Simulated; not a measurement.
# Foreign atoms in BP: formation energies and levels

Foreign atoms in BP (F4̄3m): Rb on a B site (Rb_B); Be on a B site (Be_B); Al on a B site (Al_B); Li on a B site (Li_B); Zr on a B site (Zr_B); Cs on a B site (Cs_B). All were run with r²SCAN. Each line is the lowest formation energy of one defect, its slope the charge, its dots the transition levels. Chemical potentials are those of the pure elements.

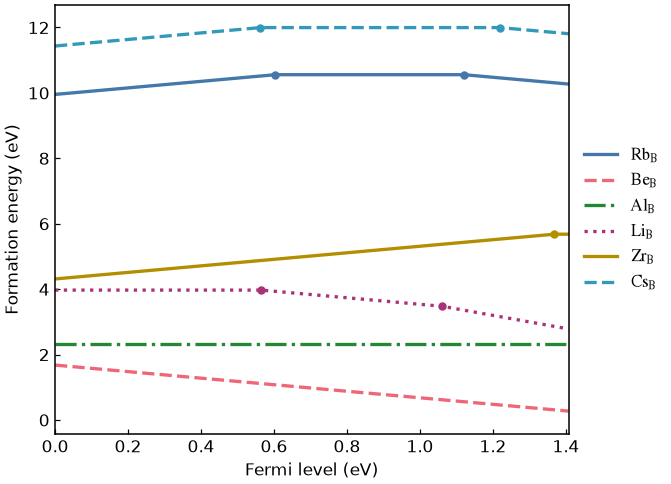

Be_B is an acceptor for every position of the Fermi level in the gap. Li_B is an acceptor with its level in the gap, 0.57 eV above the valence edge. Zr_B is a donor with its level in the gap, 0.04 eV below the conduction edge. Rb_B can act either way, depending on the Fermi level.

| defect | charge states | transition levels above the valence edge (eV) |
| --- | --- | --- |
| Rb_B | +1 to −1 | +1/0 at 0.60 and 0/−1 at 1.12 |
| Be_B | 0 to −1 | none, −1 throughout |
| Al_B | 0 to −1 | none, 0 throughout |
| Li_B | +1 to −2 | 0/−1 at 0.57 and −1/−2 at 1.06 |
| Zr_B | +1 to −1 | +1/0 at 1.37 |
| Cs_B | +1 to −1 | +1/0 at 0.56 and 0/−1 at 1.22 |

Charged states carry finite-size corrections of up to 1.08 eV. Levels within about 0.2 eV of a band edge can't be told from shallow ones in a cell of 54 atoms. The gap is 1.41 eV in r²SCAN, as a rule still less than the measured one. Compounds of the foreign elements can set lower chemical potentials, which raises each defect's energy by an amount of its own and leaves its levels alone; so compare slopes and levels rather than heights.

Values given without a source come from calculations.

Wall times in the study that this comes from, which may hold more runs than are used here, on shared hosts:

| run | level | formula | atoms | charge | k-mesh | cutoff | hardware | runs | wall time |
| --- | --- | --- | --- | --- | --- | --- | --- | --- | --- |
| relaxation of atoms | r2SCAN | various | 2 to 54 | -2 to +1 | 2×2×2 to 6×6×6 | 500 eV | 4 threads of Arm Neoverse V1 | 12 | 1.2 s to 7.1 min each |
| relaxation of atoms | r2SCAN, spin-polarised | various | 54 | -2 to +1 | 2×2×2 | 500 eV | 4 threads of Arm Neoverse V1 | 13 | 5.7 to 28 min each |
| SCF, from a saved state | r2SCAN | various | 54 | -2 to +1 | 2×2×2 | 500 eV | 4 threads of Arm Neoverse V1 | 14 | 23 to 82 s each |
| SCF and fields at the nuclei, from a saved state | r2SCAN, spin-polarised | various | 54 | -2 to +1 | 2×2×2 | 500 eV | 4 threads of Arm Neoverse V1 | 13 | 54 to 65 s each |
| SCF and bands | r2SCAN | BP | 2 | 0 | 6×6×6 | 500 eV | 4 threads of Arm Neoverse V1 | 4 | 2 to 2.2 s each |
| place-levels (post-processing) | r2SCAN | various | 54 | 0 | – | – | 4 threads of Arm Neoverse V1 | 4 | 0.47 to 0.65 s each |
| SCF, from a saved state | r2SCAN, spin-polarised | BeB26P27; ZrB26P27 | 54 | 0 | 2×2×2 | 500 eV | 4 threads of Arm Neoverse V1 | 6 | 2 to 19 min each |
| relaxation of atoms | r2SCAN, spin-polarised | AlB26P27; CsB26P27 | 54 | -2 to +1 | 2×2×2 | 500 eV | 4 threads of Arm Neoverse V2 | 7 | 4.7 to 12 min each |
| relaxation of atoms | r2SCAN | AlB26P27; BP; CsB26P27 | 2 to 54 | -2 to 0 | 2×2×2 to 6×6×6 | 500 eV | 4 threads of Arm Neoverse V2 | 5 | 0.94 s to 4.9 min each |
| SCF and fields at the nuclei, from a saved state | r2SCAN, spin-polarised | AlB26P27; CsB26P27 | 54 | -2 to +1 | 2×2×2 | 500 eV | 4 threads of Arm Neoverse V2 | 7 | 48 to 55 s each |
| SCF, from a saved state | r2SCAN | AlB26P27; CsB26P27 | 54 | -2 to 0 | 2×2×2 | 500 eV | 4 threads of Arm Neoverse V2 | 6 | 21 to 37 s each |
| SCF and bands | r2SCAN | BP | 2 | 0 | 6×6×6 | 500 eV | 4 threads of Arm Neoverse V2 | 2 | 1.6 s each |
| place-levels (post-processing) | r2SCAN | AlB26P27; CsB26P27 | 54 | 0 | – | – | 4 threads of Arm Neoverse V2 | 2 | 0.27 to 0.37 s each |

Each time is that of one step. Some steps read the files of earlier runs, which need not all be listed here.
